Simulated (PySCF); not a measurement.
# wB97X/aug-cc-pVTZ run of CO (carbon monoxide)

Aim: the vertical ionisation energy of CO (carbon monoxide) at wB97X/aug-cc-pVTZ, from 2 runs. Input form: a Python script.

Program for the calculation: PySCF 2.14.0.

2 further runs of the same task are left out: 2 set aside as unsound or not needed. Runs told in other sessions of the task aren't counted.

**Experimental background.**

NIST CCCBDB quotes, for the gas: vertical ionisation energy 14.01 eV; dipole moment 0.11 D.

How close the calculation comes is told below.

## (1) The molecule

CO: 2 atoms, total charge 0, spin state singlet. As SMILES, `[C-]#[O+]`. Geometry: relaxed at PBE0-D4/def2-TZVP.

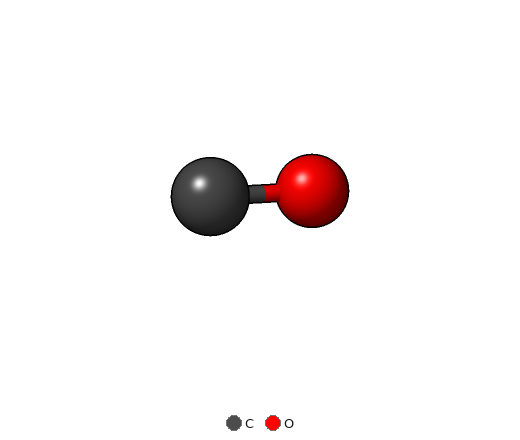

Viewed from a chosen angle; carbon dark grey, oxygen red.

## (2) A single-point energy at wB97X/aug-cc-pVTZ

Input file input.py:

```python
from pyscf import gto, dft

mol = gto.M(
    atom='C 0.479900 -0.155100 0.247200; O -0.479900 0.155100 -0.247200',
    verbose=4,
    charge=0,
    basis='aug-cc-pvtz',
    max_memory=1860,
)

mf = dft.RKS(mol)
mf.xc = 'wb97x'
mf.conv_tol = 1e-10
mf.grids.level = 5
mf.kernel()
if not mf.converged:
    mf = mf.newton().run(mf.mo_coeff, mf.mo_occ)

e_final = mf.e_tot
print(f'total energy: {e_final:.8f} hartree')
```

On the command line:

```sh
$ OMP_NUM_THREADS=1 python input.py
```

What it wrote:

```text
PySCF version 2.14.0

[INPUT] num. atoms = 2
[INPUT] num. electrons = 14
[INPUT] charge = 0
[INPUT] spin (= nelec alpha-beta = 2S) = 0
[INPUT] symmetry False subgroup None
[INPUT] Mole.unit = angstrom
[INPUT] Symbol           X                Y                Z      unit          X                Y                Z       unit  Magmom
[INPUT]  1 C      0.479900000000  -0.155100000000   0.247200000000 AA    0.906879567179  -0.293096521920   0.467140297992 Bohr   0.0
[INPUT]  2 O     -0.479900000000   0.155100000000  -0.247200000000 AA   -0.906879567179   0.293096521920  -0.467140297992 Bohr   0.0

nuclear repulsion = 22.6117833039058
number of shells = 26
number of NR pGTOs = 116
number of NR cGTOs = 92
basis = aug-cc-pvtz
ecp = {}

******** <class 'pyscf.dft.rks.RKS'> ********
method = RKS
initial guess = minao
damping factor = 0
level_shift factor = 0
DIIS = <class 'pyscf.scf.diis.CDIIS'>
diis_start_cycle = 1
diis_space = 8
diis_damp = 0
SCF conv_tol = 1e-10
SCF conv_tol_grad = None
SCF max_cycles = 50
direct_scf = True
direct_scf_tol = 1e-13
XC library pyscf.dft.libxc version 7.0.0
    S. Lehtola, C. Steigemann, M. J.T. Oliveira, and M. A.L. Marques.,  SoftwareX 7, 1–5 (2018)
XC functionals = wb97x
radial grids:
    Treutler-Ahlrichs [JCP 102, 346 (1995); DOI:10.1063/1.469408] (M4) radial grids

becke partition: Becke, JCP 88, 2547 (1988); DOI:10.1063/1.454033
pruning grids: <function nwchem_prune>
grids dens level: 5
symmetrized grids: False
atomic radii adjust function: <function treutler_atomic_radii_adjust>
small_rho_cutoff = 0
Set gradient conv threshold to 1e-05
Initial guess from minao.
tot grids = 85960
init E= -113.40565868001
  HOMO = -0.377911624087686  LUMO = -0.0125852554812463  gap/eV = 9.94104
cycle= 1 E= -113.264469674351  delta_E= 0.141  |g|= 0.577  |ddm|= 1.06
  HOMO = -0.498374590331714  LUMO = 0.0534959964871935  gap/eV = 15.01716
cycle= 2 E= -113.190774750349  delta_E= 0.0737  |g|= 0.911  |ddm|= 0.524
  HOMO = -0.49544950431881  LUMO = 0.0523838914139419  gap/eV = 14.90731
cycle= 3 E= -113.327392528618  delta_E= -0.137  |g|= 0.0237  |ddm|= 0.311
  HOMO = -0.492537299211468  LUMO = 0.0562642734314125  gap/eV = 14.93365
cycle= 4 E= -113.327503757383  delta_E= -0.000111  |g|= 0.00646  |ddm|= 0.0147
  HOMO = -0.492903695050929  LUMO = 0.055864215833338  gap/eV = 14.93274
cycle= 5 E= -113.327516115365  delta_E= -1.24e-05  |g|= 0.00128  |ddm|= 0.00512
  HOMO = -0.492496216443879  LUMO = 0.0559828689338382  gap/eV = 14.92488
cycle= 6 E= -113.327516878953  delta_E= -7.64e-07  |g|= 0.00032  |ddm|= 0.002
  HOMO = -0.492629704806127  LUMO = 0.0558965511884945  gap/eV = 14.92616
cycle= 7 E= -113.327516922044  delta_E= -4.31e-08  |g|= 4.39e-05  |ddm|= 0.000654
  HOMO = -0.492625317405993  LUMO = 0.055897541103091  gap/eV = 14.92607
cycle= 8 E= -113.327516923449  delta_E= -1.4e-09  |g|= 7.88e-06  |ddm|= 0.000172
  HOMO = -0.492625427557419  LUMO = 0.0558970073442572  gap/eV = 14.92606
cycle= 9 E= -113.327516923483  delta_E= -3.44e-11  |g|= 7.27e-07  |ddm|= 3.05e-05
  HOMO = -0.492625665319132  LUMO = 0.055896860584445  gap/eV = 14.92606
Extra cycle  E= -113.327516923484  delta_E= -7.67e-13  |g|= 5.28e-07  |ddm|= 1.84e-06
converged SCF energy = -113.327516923484
total energy: -113.32751692 hartree
```

It took 12 s on 1 thread of Arm Neoverse N1, shared host; peak memory 0.42 GiB.

## (3) The doublet cation at the same level

Input file calc.py:

```python
from pyscf import gto, dft

mol = gto.M(
    atom=[
    ('C', (0.479900, -0.155100, 0.247200)),
    ('O', (-0.479900, 0.155100, -0.247200)),
],
    spin=1,
    basis='aug-cc-pvtz',
    charge=1,
    max_memory=1860,
    verbose=4,
)

ks = dft.UKS(mol)
ks.xc = 'wb97x'
ks.conv_tol = 1e-10
ks.grids.level = 5
ks.kernel()
if not ks.converged:
    ks = ks.newton().run(ks.mo_coeff, ks.mo_occ)

e_tot = ks.e_tot
print(f'total energy: {e_tot:.8f} hartree')
```

On the command line:

```sh
$ OMP_NUM_THREADS=1 python calc.py
```

What it wrote:

```text
PySCF version 2.14.0

[INPUT] num. atoms = 2
[INPUT] num. electrons = 13
[INPUT] charge = 1
[INPUT] spin (= nelec alpha-beta = 2S) = 1
[INPUT] symmetry False subgroup None
[INPUT] Mole.unit = angstrom
[INPUT] Symbol           X                Y                Z      unit          X                Y                Z       unit  Magmom
[INPUT]  1 C      0.479900000000  -0.155100000000   0.247200000000 AA    0.906879567179  -0.293096521920   0.467140297992 Bohr   0.0
[INPUT]  2 O     -0.479900000000   0.155100000000  -0.247200000000 AA   -0.906879567179   0.293096521920  -0.467140297992 Bohr   0.0

nuclear repulsion = 22.6117833039058
number of shells = 26
number of NR pGTOs = 116
number of NR cGTOs = 92
basis = aug-cc-pvtz
ecp = {}

******** <class 'pyscf.dft.uks.UKS'> ********
method = UKS
initial guess = minao
damping factor = 0
level_shift factor = 0
DIIS = <class 'pyscf.scf.diis.CDIIS'>
diis_start_cycle = 1
diis_space = 8
diis_damp = 0
SCF conv_tol = 1e-10
SCF conv_tol_grad = None
SCF max_cycles = 50
direct_scf = True
direct_scf_tol = 1e-13
number electrons alpha = 7  beta = 6
XC library pyscf.dft.libxc version 7.0.0
    S. Lehtola, C. Steigemann, M. J.T. Oliveira, and M. A.L. Marques.,  SoftwareX 7, 1–5 (2018)
XC functionals = wb97x
radial grids:
    Treutler-Ahlrichs [JCP 102, 346 (1995); DOI:10.1063/1.469408] (M4) radial grids

becke partition: Becke, JCP 88, 2547 (1988); DOI:10.1063/1.454033
pruning grids: <function nwchem_prune>
grids dens level: 5
symmetrized grids: False
atomic radii adjust function: <function treutler_atomic_radii_adjust>
small_rho_cutoff = 0
Set gradient conv threshold to 1e-05
tot grids = 85960
init E= -113.40565868001
[... the frontier-level lines of each cycle are left out ...]


cycle= 1 E= -112.649681326888  delta_E= 0.756  |g|= 0.528  |ddm|= 0.795
cycle= 2 E= -112.4543426411  delta_E= 0.195  |g|= 0.999  |ddm|= 0.623
cycle= 3 E= -112.803102904611  delta_E= -0.349  |g|= 0.0876  |ddm|= 0.357
cycle= 4 E= -112.806504326687  delta_E= -0.0034  |g|= 0.0221  |ddm|= 0.06
cycle= 5 E= -112.807656167419  delta_E= -0.00115  |g|= 0.0121  |ddm|= 0.0415
cycle= 6 E= -112.808140631322  delta_E= -0.000484  |g|= 0.00613  |ddm|= 0.03
cycle= 7 E= -112.808293160025  delta_E= -0.000153  |g|= 0.00274  |ddm|= 0.0191
cycle= 8 E= -112.808320687533  delta_E= -2.75e-05  |g|= 0.00101  |ddm|= 0.00733
cycle= 9 E= -112.808324515442  delta_E= -3.83e-06  |g|= 0.000187  |ddm|= 0.00328
cycle= 10 E= -112.80832458233  delta_E= -6.69e-08  |g|= 2.18e-05  |ddm|= 0.000476
cycle= 11 E= -112.808324583071  delta_E= -7.42e-10  |g|= 6.29e-06  |ddm|= 4.5e-05
cycle= 12 E= -112.808324583085  delta_E= -1.45e-11  |g|= 1.36e-06  |ddm|= 3.52e-06
Extra cycle  E= -112.808324583086  delta_E= -7.11e-13  |g|= 1.98e-06  |ddm|= 1.48e-06
converged SCF energy = -112.808324583086  <S^2> = 0.77168153  2S+1 = 2.0215653
total energy: -112.80832458 hartree
```

It took 22 s on 1 thread of Arm Neoverse N1, shared host; peak memory 0.43 GiB.

## (4) What came out

Level: wB97X/aug-cc-pVTZ.

| quantity | value |
| --- | --- |
| singlet CO: total energy | -113.32752 Eh |
| singlet CO: dipole moment | 0.11 D |
| singlet CO: HOMO energy | -13.41 eV |
| singlet CO: LUMO energy | 1.52 eV |
| singlet CO: HOMO–LUMO gap | 14.93 eV |
| doublet cation: total energy | -112.80832 Eh |
| doublet cation: HOMO energy (highest over α and β) | -26.20 eV |
| doublet cation: LUMO energy (lowest over α and β) | -15.32 eV |
| doublet cation: ⟨S²⟩ | 0.772 |
| vertical ionisation energy (to the doublet cation) | 14.128 eV |

**Reading.** Removing an electron at fixed nuclei costs 14.13 eV (1363 kJ/mol). The negative HOMO energy of the first species, 13.41 eV, lies 0.72 eV below that difference. The measured vertical value is 14.01 eV (NIST CCCBDB): this level is 0.12 eV (0.8 %) too high. At wB97X/aug-cc-pVTZ: The measured dipole moment is 0.11 D (NIST CCCBDB); the computed value is within 0.01 D.
